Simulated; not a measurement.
# The valence band of AuCu as photoemission sees it, part 3 of 4

Wanted: projected DOS of AuCu, weighted into photoemission and X-ray emission spectra, at several levels of theory.

DFT, r2SCAN, plane-wave PAW, default files, scalar-relativistic (the session's first sound run).

So far. Step 2 (Self-consistent run, DOS and bands): At the Fermi level the DOS is 0.57 states/eV a cell, and on the broadened curves Au 6s holds 26 % of the total there.

The database entry behind the starting cell is an old determination (1936), so it need not match the best structure at ambient conditions.

### Step 5. With PBEsol

This step: DFT, PBEsol, plane-wave PAW, default files, scalar-relativistic.

The run is repeated with PBEsol on the same cell, to see how much the levels hang on the functional.

input.yaml reads:

```yaml
crystal:
  lattice:
    - [2.8107494552, 0.0, 0.0]
    - [0.0, 2.8107494552, 0.0]
    - [0.0, 0.0, 3.685]
  atoms:
    - { symbol: Au, position: [0.0, 0.0, 0.0] }
    - { symbol: Cu, position: [0.5, 0.5, 0.5] }
kpoints:
  mp_grid: { grid: [14, 14, 10] }
  band_path:
    path:
      - [[0.0, 0.0, 0.0], [0.0, 0.5, 0.0], [0.5, 0.5, 0.0], [0.0, 0.0, 0.0], [0.0, 0.0, 0.5], [0.0, 0.5, 0.5], [0.5, 0.5, 0.5], [0.0, 0.0, 0.5]]
      - [[0.0, 0.5, 0.0], [0.0, 0.5, 0.5]]
      - [[0.5, 0.5, 0.0], [0.5, 0.5, 0.5]]
    npoints: 10
scf:
  occupations: { method: fermi_dirac, width: 0.05 }
  n_extra_bands: 8
hamiltonian:
  xc: pbesol
  pseudopotentials: { kind: paw }
output:
  forces: true
  stress: true
  dos:
    projected: true
    de: 0.05
    e_range: [-28, 12]
    nscf_kmesh: { grid: [24, 24, 18] }
  fatbands: true
```

Command:

```console
$ dft run input.yaml --threads 2 --pin off --max-ram 4096MiB --backend cpu --events-out ev --progress --plain --runs-dir out
```

Numbers of over 12 decimals in the logs are rounded to 6 here.

What it wrote:

```text
[...]
Crystal: 2 atoms, lattice volume = 29.113 Å³
Basis set: ecut = 420 eV, 553 PW (Γ), exchange–correlation on 40×40×50 points (8 copies of the dense FFT grid, shifted against one another)
Bands: 27, of which v1, the nominal top of the filled ones, is band 19 counted from 1 (18 counted from 0)
Symmetry: 16 space group operations
[...]
k-points: 216 of 1960
[...]
SCF iter   1: F=—  HF=-19595.985047 eV  |F-HF|=—  |Δ(HF+E_count)|=         —  Δρ=1.76e-2  dr2=5.46e-2  ethr=1.77e-3  ⟨swp⟩=5.4  Hψ=23847  notcnv=0  defer=47
[...]
SCF iter   7: F=-19595.974794 eV  HF=-19595.974794 eV  |F-HF|=5.36e-8  |Δ(HF+E_count)|=   1.12e-7  Δρ=1.10e-5  dr2=6.91e-8  ethr=2.63e-10  ⟨swp⟩=7.9  Hψ=25737  notcnv=0
SCF 1 converged in 7 iterations: F = -19595.974794 eV  dr2 = 6.91e-8
[...]
SCF converged after 7 iterations
Free energy (F): -19595.974794 eV
[...]
Internal energy: -19595.969516 eV  (E = F + TS)
E sigma→0 (E₀):  -19595.972155 eV
Entropy (-TS):   -0.005278 eV (-2.639 meV/atom)
Fermi energy:    18.822277 eV
[...]
--- Stress (GPa, compression-positive) ---
       -3.229134      -0.000000      -0.000000
       -0.000000      -3.229134      -0.000000
       -0.000000      -0.000000      -4.619616
  P = ⅓ Tr σ = -3.6926 GPa (-36.926 kbar)
--- Band table (eV; the first three rows and the last of 216) ---
  k-point 0: bands = [... 15 lower, 16.6802, 17.1325, 17.3524, 17.3524, 20.8180, 26.7895, 28.7435, 28.7435, ... 4 higher]
  k-point 1: bands = [... 15 lower, 16.6454, 17.1098, 17.2738, 17.2738, 20.0613, 27.7350, 28.9815, 28.9815, ... 4 higher]
  k-point 2: bands = [... 15 lower, 16.5403, 17.0468, 17.0666, 17.0666, 18.5602, 29.6649, 29.6649, 29.8002, ... 4 higher]
  k-point 215: bands = [... 15 lower, 16.6714, 17.1882, 17.1901, 24.0736, 24.2644, 24.2644, 24.9410, 25.6776, ... 4 higher]
```

Wall time 14 s (2 threads of Arm Neoverse V2, shared host); peak memory 0.56 GiB; 28 s of CPU time.

Numbers from this step:

- free energy: -19595.9748 eV
- energy at zero smearing: -19595.9722 eV
- smearing term TS: 0.005278 eV
- Fermi energy: 18.82 eV
- pressure: -3.693 GPa
- share of occupied states in no projected shell: 0.0158 of the occupied states in the window
- DOS at the Fermi level: 0.5998 states/eV/cell

Electronic bands along the path, in eV, zero at the Fermi level; # counts the bands kept:

| point | #8 | #9 | #10 | #11 | #12 | #13 | #14 |
| --- | --- | --- | --- | --- | --- | --- | --- |
| Γ | -2.12 | -1.67 | -1.45 | -1.45 | 2.01 | 7.99 | 9.94 |
| X | -2.97 | -2.40 | -2.19 | -0.87 | -0.14 | 9.35 | 9.46 |
| M | -1.62 | -1.35 | -1.35 | 0.58 | 0.58 | 5.13 | 6.79 |
| Γ | -2.12 | -1.67 | -1.45 | -1.45 | 2.01 | 7.99 | 9.94 |
| Z | -2.71 | -2.35 | -2.33 | -2.33 | -1.96 | 14.29 | 14.53 |
| R | -1.70 | -1.58 | -1.53 | -1.13 | -1.12 | 2.67 | 4.34 |
| A | -2.13 | -1.62 | -1.61 | 5.27 | 5.46 | 5.46 | 6.14 |
| Z | -2.71 | -2.35 | -2.33 | -2.33 | -1.96 | 14.29 | 14.53 |
| jump to X | -2.97 | -2.40 | -2.19 | -0.87 | -0.14 | 9.35 | 9.46 |
| R | -1.70 | -1.58 | -1.53 | -1.13 | -1.12 | 2.67 | 4.34 |
| jump to M | -1.62 | -1.35 | -1.35 | 0.58 | 0.58 | 5.13 | 6.79 |
| A | -2.13 | -1.62 | -1.61 | 5.27 | 5.46 | 5.46 | 6.14 |

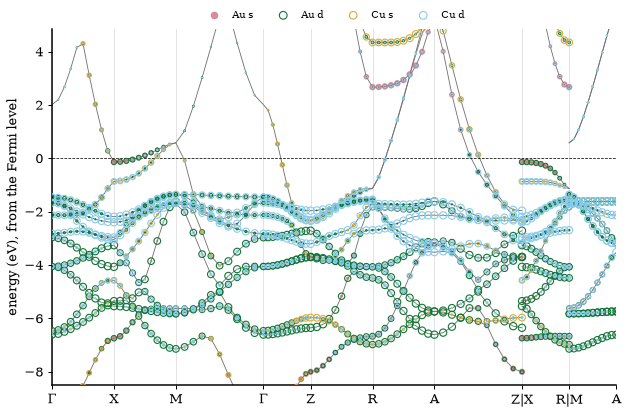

Electronic bands along the path; dots are coloured as in the legend, and their area grows with the weight.

The DOS has structure finer than the step of the table below, so its rows give means over 1 eV, whole bins alone (the curve runs from -11.3 to 12.0 eV). Peaks (eV: height): total -5.6: 4.42, -4.0: 5.04, -2.7: 6.60, -1.7: 9.29; Cu 3d -2.7: 5.61, -2.2: 6.78, -1.7: 7.13; Au 5d -6.3: 2.34, -5.6: 3.47, -5.0: 2.60, -4.0: 3.75; Au 6s -6.6: 0.306, -5.6: 0.272, -3.9: 0.163, 0.2: 0.156; Cu 4s -6.0: 0.384, -2.9: 0.147, -0.9: 0.146, 4.5: 0.184.

* holds the states left over by the projection beside any projected weight of its own, shared among the starred shells. The DOS by E, zero at the Fermi level; means over each step; values in states/eV/cell:

| E (eV) | total | Cu 3d | Au 5d | Au 6s | Cu 4s | Au 6p* | Cu 4p* |
| --- | --- | --- | --- | --- | --- | --- | --- |
| -10 | 0.0208 | 3.0e-5 | 1.3e-4 | 0.0113 | 0.00922 | 5.7e-5 | 3.5e-5 |
| -9 | 0.157 | 6.5e-4 | 0.00361 | 0.0867 | 0.0650 | 8.8e-4 | 3.7e-4 |
| -8 | 0.318 | 0.00514 | 0.0347 | 0.174 | 0.101 | 0.00224 | 0.00104 |
| -7 | 1.09 | 0.0701 | 0.579 | 0.255 | 0.177 | 0.00501 | 0.00303 |
| -6 | 2.97 | 0.283 | 2.32 | 0.144 | 0.204 | 0.0144 | 0.0114 |
| -5 | 2.94 | 0.425 | 2.32 | 0.112 | 0.0397 | 0.0238 | 0.0220 |
| -4 | 3.24 | 0.677 | 2.36 | 0.116 | 0.0520 | 0.0210 | 0.0190 |
| -3 | 3.53 | 2.53 | 0.741 | 0.0520 | 0.115 | 0.0452 | 0.0419 |
| -2 | 6.53 | 5.26 | 1.13 | 0.0412 | 0.0518 | 0.0227 | 0.0216 |
| -1 | 0.913 | 0.478 | 0.174 | 0.0909 | 0.109 | 0.0316 | 0.0310 |
| 0 | 0.567 | 0.107 | 0.0991 | 0.129 | 0.100 | 0.0661 | 0.0658 |
| 1 | 0.553 | 0.0546 | 0.0684 | 0.127 | 0.102 | 0.101 | 0.101 |
| 2 | 0.475 | 0.0275 | 0.0365 | 0.0885 | 0.0902 | 0.116 | 0.116 |
| 3 | 0.455 | 0.0191 | 0.0251 | 0.100 | 0.0762 | 0.117 | 0.117 |
| 4 | 0.566 | 0.0170 | 0.0267 | 0.126 | 0.138 | 0.129 | 0.129 |
| 5 | 0.604 | 0.00922 | 0.0217 | 0.0753 | 0.158 | 0.170 | 0.170 |
| 6 | 0.669 | 0.00703 | 0.0152 | 0.0911 | 0.139 | 0.209 | 0.208 |
| 7 | 0.649 | 0.00419 | 0.0101 | 0.0542 | 0.0927 | 0.244 | 0.244 |
| 8 | 0.699 | 0.00287 | 0.00718 | 0.0424 | 0.0559 | 0.296 | 0.295 |
| 9 | 0.823 | 0.00234 | 0.00522 | 0.0302 | 0.0373 | 0.374 | 0.374 |
| 10 | 0.903 | 0.00165 | 0.00370 | 0.0141 | 0.0187 | 0.432 | 0.432 |
| 11 | 0.916 | 0.00115 | 0.00272 | 0.00845 | 0.0104 | 0.446 | 0.446 |

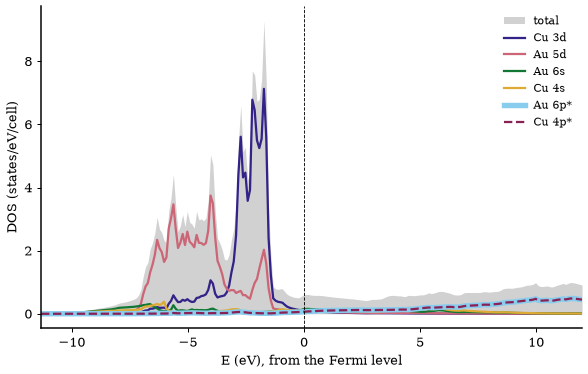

DOS, plotted against E.

Maxima picked by a test of local sharpness, so broad peaks and shoulders can be missing; peaks within 0.45 eV of a curve's cut are left out. Valence peaks, by row:

| photon energy (eV) | binding energy (eV) | height (% of the maximum within 13 eV) | main shell | its share (%) |
| --- | --- | --- | --- | --- |
| 21.2 | 5.6 | 92.75 | Au 5d | 95.64 |
| 21.2 | 4.05 | 100 | Au 5d | 92.36 |
| 21.2 | 1.85 | 97.8 | Cu 3d | 50.09 |
| 60 | 5.6 | 50.82 | Au 5d | 88.32 |
| 60 | 4.05 | 58.22 | Au 5d | 80.27 |
| 60 | 1.9 | 100 | Cu 3d | 76.15 |
| 1487 | 5.6 | 85.9 | Au 5d | 93.96 |
| 1487 | 4.05 | 93.12 | Au 5d | 90.24 |
| 1487 | 1.85 | 100 | Cu 3d | 55.27 |
| 2150 | 5.6 | 94.04 | Au 5d | 96.13 |
| 2150 | 4.05 | 100 | Au 5d | 94.13 |
| 2150 | 1.8 | 83.39 | Au 5d | 60.41 |
| 5950 | 5.6 | 95.97 | Au 5d | 97.26 |
| 5950 | 4.05 | 100 | Au 5d | 97.18 |
| 5950 | 1.8 | 60.54 | Au 5d | 85.91 |

Spectra as before, but with a recipe of its own (widths, and in some runs the light), which changes peak heights and what is resolved: Gaussian 0.35 eV, Lorentzian 0.1 eV plus 0.03 times the binding energy, unpolarised light, analyser at 54.7°, Fermi edge at 300 K; some photon energies differ too.

Side by side:

| quantity | this run | base run | difference |
| --- | --- | --- | --- |
| DOS at the Fermi level (states/eV/cell) | 0.5998 | 0.5665 | 0.0333 |

### Step 6. Another volume

This step: DFT, r2SCAN, plane-wave PAW, default files, scalar-relativistic.

A changed volume shows how band widths and levels follow the bond length.

The cell differs from the one that the last finished run ended in (a 2.811 → 2.884 Å, b 2.811 → 2.884 Å, c 3.685 → 3.781 Å).

input.yaml, the sections that differ from step 5:

```yaml
crystal:
  lattice:
    - [2.8837883763, 0.0, 0.0]
    - [0.0, 2.8837883763, 0.0]
    - [0.0, 0.0, 3.7807568181]
  atoms:
    - { symbol: Au, position: [0.0, 0.0, 0.0] }
    - { symbol: Cu, position: [0.5, 0.5, 0.5] }
hamiltonian:
  xc: r2scan
  pseudopotentials: { kind: paw }
output:
  forces: true
  stress: true
  dos:
    projected: true
    de: 0.05
    e_range: [-28, 12]
    nscf_kmesh: { grid: [22, 22, 18] }
  fatbands: true
# kpoints, scf: as in step 5
```

What it wrote:

```text
[...]
Crystal: 2 atoms, lattice volume = 31.442 Å³
Basis set: ecut = 500 eV, 821 PW (Γ), exchange–correlation on 96×96×120 points (64 copies of the dense FFT grid, shifted against one another)
Bands: 27, of which v1, the nominal top of the filled ones, is band 19 counted from 1 (18 counted from 0)
Symmetry: 16 space group operations
[...]
k-points: 216 of 1960
[...]
SCF iter   1: F=—  HF=-19794.803369 eV  |F-HF|=—  |Δ(HF+E_count)|=         —  Δρ=3.03e-2  dr2=1.78e-1  dr2_τ=6.11e-3  ethr=1.77e-3  ⟨swp⟩=5.5  Hψ=24062  notcnv=0  defer=45
[...]
SCF iter   9: F=-19794.774850 eV  HF=-19794.774850 eV  |F-HF|=6.63e-9  |Δ(HF+E_count)|=   1.50e-7  Δρ=6.74e-6  dr2=2.16e-8  dr2_τ=6.72e-10  ethr=2.63e-10  ⟨swp⟩=8.3  Hψ=27290  notcnv=0
SCF 1 converged in 9 iterations: F = -19794.774850 eV  dr2 = 2.16e-8
[...]
SCF converged after 9 iterations
Free energy (F): -19794.774850 eV
[...]
Internal energy: -19794.770063 eV  (E = F + TS)
E sigma→0 (E₀):  -19794.772457 eV
Entropy (-TS):   -0.004787 eV (-2.394 meV/atom)
Fermi energy:    17.016755 eV
[...]
--- Stress (GPa, compression-positive) ---
       -9.333667       0.000000       0.000000
        0.000000      -9.333667       0.000000
        0.000000       0.000000     -10.849489
  P = ⅓ Tr σ = -9.8389 GPa (-98.389 kbar)
--- Band table (eV; the first three rows and the last of 216) ---
  k-point 0: bands = [... 15 lower, 14.8580, 15.2725, 15.4774, 15.4774, 19.3074, 24.7175, 27.1563, 27.1563, ... 4 higher]
  k-point 1: bands = [... 15 lower, 14.8279, 15.2549, 15.4129, 15.4129, 18.5018, 25.7148, 27.3791, 27.3791, ... 4 higher]
  k-point 2: bands = [... 15 lower, 14.7353, 15.2066, 15.2433, 15.2433, 16.9533, 27.8423, 28.0219, 28.0219, ... 4 higher]
  k-point 215: bands = [... 15 lower, 14.9062, 15.1620, 15.3536, 22.4382, 22.4896, 22.4896, 22.7636, 23.9181, ... 4 higher]
```

Run time: 29 s. Hardware: 2 threads; peak memory 0.66 GiB.

This step gave:

```
free energy                                    : -19794.7749 eV
energy at zero smearing                        : -19794.7725 eV
smearing term TS                               : 0.004787 eV
Fermi energy                                   : 17.02 eV
pressure                                       : -9.839 GPa
share of occupied states in no projected shell : 0.0137 of the occupied states in the window
DOS at the Fermi level                         : 0.5988 states/eV/cell
```

The electronic bands at the labelled points (eV, zero at the Fermi level; # counts the bands kept):

| point | #8 | #9 | #10 | #11 | #12 | #13 | #14 |
| --- | --- | --- | --- | --- | --- | --- | --- |
| Γ | -2.15 | -1.73 | -1.53 | -1.53 | 2.30 | 7.71 | 10.15 |
| X | -2.81 | -2.32 | -2.11 | -0.88 | -0.33 | 9.36 | 9.53 |
| M | -1.65 | -1.44 | -1.44 | 0.91 | 0.91 | 4.79 | 6.63 |
| Γ | -2.15 | -1.73 | -1.53 | -1.53 | 2.30 | 7.71 | 10.15 |
| Z | -2.88 | -2.27 | -2.23 | -2.23 | -1.95 | 14.50 | 14.55 |
| R | -1.75 | -1.62 | -1.62 | -0.71 | -0.69 | 2.36 | 4.20 |
| A | -2.10 | -1.84 | -1.65 | 5.43 | 5.48 | 5.48 | 5.76 |
| Z | -2.88 | -2.27 | -2.23 | -2.23 | -1.95 | 14.50 | 14.55 |
| jump to X | -2.81 | -2.32 | -2.11 | -0.88 | -0.33 | 9.36 | 9.53 |
| R | -1.75 | -1.62 | -1.62 | -0.71 | -0.69 | 2.36 | 4.20 |
| jump to M | -1.65 | -1.44 | -1.44 | 0.91 | 0.91 | 4.79 | 6.63 |
| A | -2.10 | -1.84 | -1.65 | 5.43 | 5.48 | 5.48 | 5.76 |

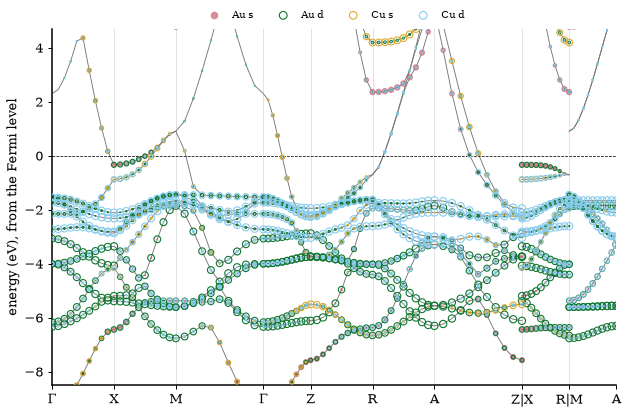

Electronic bands along the path; dots are coloured as in the legend, and their area grows with the weight.

The DOS has structure finer than the step of the table below, so its rows give means over 2 eV, whole bins alone (the curve runs from -10.8 to 12.0 eV). Peaks (eV: height): total -5.4: 4.30, -3.9: 5.59, -2.6: 7.42, -2.1: 9.68; Cu 3d -2.6: 6.47, -2.1: 8.48, -1.7: 7.97; Au 5d -6.0: 2.69, -5.4: 3.58, -3.9: 4.36, -1.8: 1.68; Au 6s -6.3: 0.320, -5.3: 0.205, -3.9: 0.198, 0.1: 0.160; Cu 4s -6.0: 0.324, -5.6: 0.336, -2.7: 0.161, 4.4: 0.168.

* holds the states left over by the projection beside any projected weight of its own, shared among the starred shells. The DOS by E, zero at the Fermi level; means over each step; values in states/eV/cell:

| E (eV) | total | Cu 3d | Au 5d | Au 6s | Cu 4s | Au 6p* | Cu 4p* |
| --- | --- | --- | --- | --- | --- | --- | --- |
| -8 | 0.255 | 0.00335 | 0.0245 | 0.140 | 0.0854 | 0.00148 | 7.0e-4 |
| -6 | 2.48 | 0.211 | 1.88 | 0.198 | 0.173 | 0.0105 | 0.00844 |
| -4 | 2.99 | 0.538 | 2.24 | 0.116 | 0.0609 | 0.0201 | 0.0182 |
| -2 | 4.96 | 4.07 | 0.687 | 0.0592 | 0.0890 | 0.0278 | 0.0261 |
| 0 | 0.581 | 0.120 | 0.0828 | 0.131 | 0.114 | 0.0671 | 0.0667 |
| 2 | 0.491 | 0.0274 | 0.0342 | 0.102 | 0.0976 | 0.115 | 0.115 |
| 4 | 0.548 | 0.0136 | 0.0226 | 0.103 | 0.132 | 0.139 | 0.139 |
| 6 | 0.649 | 0.00559 | 0.0131 | 0.0759 | 0.131 | 0.212 | 0.212 |
| 8 | 0.714 | 0.00231 | 0.00633 | 0.0398 | 0.0619 | 0.302 | 0.302 |
| 10 | 0.864 | 0.00116 | 0.00299 | 0.0140 | 0.0206 | 0.413 | 0.412 |

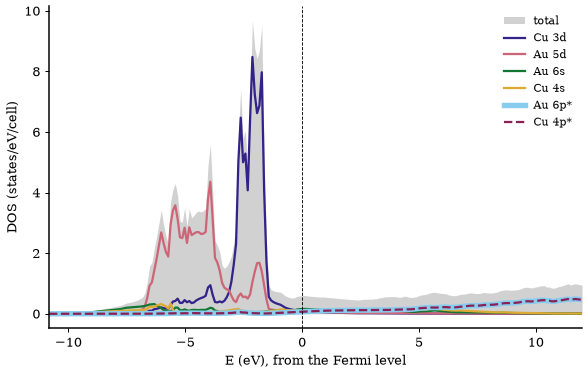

DOS, plotted against E.

Maxima picked by a test of local sharpness, so broad peaks and shoulders can be missing; peaks within 0.45 eV of a curve's cut are left out. Valence peaks, by row:

| photon energy (eV) | binding energy (eV) | height (% of the maximum within 13 eV) | main shell | its share (%) |
| --- | --- | --- | --- | --- |
| 21.2 | 5.45 | 93.03 | Au 5d | 96.43 |
| 21.2 | 4 | 100 | Au 5d | 94.02 |
| 21.2 | 1.9 | 84.82 | Cu 3d | 53.62 |
| 100 | 5.4 | 22.24 | Au 5d | 72.24 |
| 100 | 3.95 | 28.27 | Au 5d | 59.71 |
| 100 | 2.05 | 100 | Cu 3d | 93.77 |
| 1487 | 5.45 | 92.93 | Au 5d | 95.11 |
| 1487 | 4 | 100 | Au 5d | 92.62 |
| 1487 | 1.95 | 91.49 | Cu 3d | 58.19 |
| 5950 | 5.45 | 95.66 | Au 5d | 97.18 |
| 5950 | 4 | 100 | Au 5d | 97.42 |
| 5950 | 1.9 | 46.96 | Au 5d | 86.34 |

Spectra as before, but with a recipe of its own (widths, and in some runs the light), which changes peak heights and what is resolved: Gaussian 0.2 eV, Lorentzian 0.2 eV plus 0 times the binding energy, linear light, analyser at 30°, Fermi edge at 300 K; some photon energies differ too.

The two runs compared:

| quantity | this run | base run | difference |
| --- | --- | --- | --- |
| DOS at the Fermi level (states/eV/cell) | 0.5988 | 0.5665 | 0.0323 |

### Step 7. Other settings: hamiltonian.dispersion = "d3bj"

This step: DFT, r2SCAN, plane-wave PAW, default files, scalar-relativistic; changed: hamiltonian.dispersion = "d3bj".

Some settings are changed to see whether the read-outs move.

input.yaml reads:

```yaml
crystal:
  lattice:
    - [2.8107494552, 0.0, 0.0]
    - [0.0, 2.8107494552, 0.0]
    - [0.0, 0.0, 3.685]
  atoms:
    - { symbol: Au, position: [0.0, 0.0, 0.0] }
    - { symbol: Cu, position: [0.5, 0.5, 0.5] }
kpoints:
  mp_grid: { grid: [14, 14, 10] }
scf:
  occupations: { method: fermi_dirac, width: 0.05 }
  n_extra_bands: 8
hamiltonian:
  xc: r2scan
  pseudopotentials: { kind: paw }
  dispersion: d3bj
output:
  forces: true
  stress: true
  dos:
    projected: true
    de: 0.05
    e_range: [-28, 12]
    nscf_kmesh: { grid: [24, 24, 18] }
```

What it wrote:

```text
Warning: the engine holds no damping parameters fitted to this dispersion correction and functional, so the run takes those fitted to r2scan beside the three-body term, which d3bj leaves out (hamiltonian.dispersion, under Limitations)
[...]
Crystal: 2 atoms, lattice volume = 29.113 Å³
Basis set: ecut = 500 eV, 741 PW (Γ), exchange–correlation on 96×96×108 points (64 copies of the dense FFT grid, shifted against one another)
Bands: 27, of which v1, the nominal top of the filled ones, is band 19 counted from 1 (18 counted from 0)
Symmetry: 16 space group operations
[...]
k-points: 216 of 1960
[...]
SCF iter   1: F=—  HF=-19795.458396 eV  |F-HF|=—  |Δ(HF+E_count)|=         —  Δρ=3.05e-2  dr2=1.62e-1  dr2_τ=6.98e-3  ethr=1.77e-3  ⟨swp⟩=5.3  Hψ=23684  notcnv=0  defer=58
[...]
SCF iter   9: F=-19795.432744 eV  HF=-19795.432744 eV  |F-HF|=4.19e-9  |Δ(HF+E_count)|=   1.31e-7  Δρ=6.77e-6  dr2=1.91e-8  dr2_τ=6.03e-10  ethr=2.63e-10  ⟨swp⟩=8.4  Hψ=27213  notcnv=0
SCF 1 converged in 9 iterations: F = -19795.432744 eV  dr2 = 1.91e-8
[...]
SCF converged after 9 iterations
Free energy (F): -19795.432744 eV
[...]
Internal energy: -19795.427874 eV  (E = F + TS)
E sigma→0 (E₀):  -19795.430309 eV
Entropy (-TS):   -0.004870 eV (-2.435 meV/atom)
Fermi energy:    18.867667 eV
[...]
--- Stress (GPa, compression-positive) ---
       -2.626101      -0.000000      -0.000000
       -0.000000      -2.626101      -0.000000
       -0.000000      -0.000000      -4.683882
  P = ⅓ Tr σ = -3.3120 GPa (-33.120 kbar)
--- Band table (eV; the first three rows and the last of 216) ---
  k-point 0: bands = [... 15 lower, 16.5464, 17.0192, 17.2608, 17.2608, 21.0536, 27.2641, 29.3294, 29.3294, ... 4 higher]
  k-point 1: bands = [... 15 lower, 16.5118, 16.9974, 17.1837, 17.1837, 20.2617, 28.2466, 29.5729, 29.5729, ... 4 higher]
  k-point 2: bands = [... 15 lower, 16.4065, 16.9374, 16.9811, 16.9811, 18.6851, 30.2732, 30.2732, 30.3901, ... 4 higher]
  k-point 215: bands = [... 15 lower, 16.5633, 17.0370, 17.0836, 24.5371, 24.5371, 24.6089, 25.2869, 25.9927, ... 4 higher]
```

Run time: 29 s. Hardware: 2 threads; peak memory 0.68 GiB.

Numbers from this step:

```
free energy                                    : -19795.4327 eV
energy at zero smearing                        : -19795.4303 eV
smearing term TS                               : 0.004870 eV
Fermi energy                                   : 18.87 eV
pressure                                       : -3.312 GPa
share of occupied states in no projected shell : 0.0147 of the occupied states in the window
DOS at the Fermi level                         : 0.5665 states/eV/cell
```

Maxima picked by a test of local sharpness, so broad peaks and shoulders can be missing; peaks within 0.45 eV of a curve's cut are left out. Valence peaks, by row:

| photon energy (eV) | binding energy (eV) | height (% of the maximum within 13 eV) | main shell | its share (%) |
| --- | --- | --- | --- | --- |
| 21.2 | 4.4 | 100 | Au 5d | 92.47 |
| 21.2 | 2.1 | 94.86 | Cu 3d | 53.86 |
| 150 | 2.2 | 100 | Cu 3d | 98.59 |
| 1487 | 4.4 | 95.89 | Au 5d | 90.4 |
| 1487 | 2.1 | 100 | Cu 3d | 58.55 |
| 8048 | 5.75 | 97.31 | Au 5d | 96.5 |
| 8048 | 4.45 | 100 | Au 5d | 96.71 |
| 8048 | 2 | 53.09 | Au 5d | 87.67 |
| 9252 | 5.75 | 97.42 | Au 5d | 96.11 |
| 9252 | 4.45 | 100 | Au 5d | 96.42 |
| 9252 | 2 | 52.37 | Au 5d | 88.6 |

Spectra as before, but with a recipe of its own (widths, and in some runs the light), which changes peak heights and what is resolved: Gaussian 0.45 eV, Lorentzian 0.2 eV plus 0.08 times the binding energy, unpolarised light, analyser at 60°, Fermi edge at 20 K; some photon energies differ too.

(Continued in part 4 of 4.)

[Logs are printed without paths, hosts, clocks, repeated set-up lines and the standing remarks that a program may print on its own settings, such as how far it seeks lower states.]

[Hosts, paths, dates, database ids (printed as entryN), source tags and the programs' standing remarks are cut or masked in the printed files.]

[Maps of the electrostatic potential energy from the program leave out the sawtooth potential of an applied field or a dipole correction, so their vacuum need not be flat; work functions include it.]

[Peak lists hold at most the 14 tallest peaks of each spectrum; further lines can be left out.]
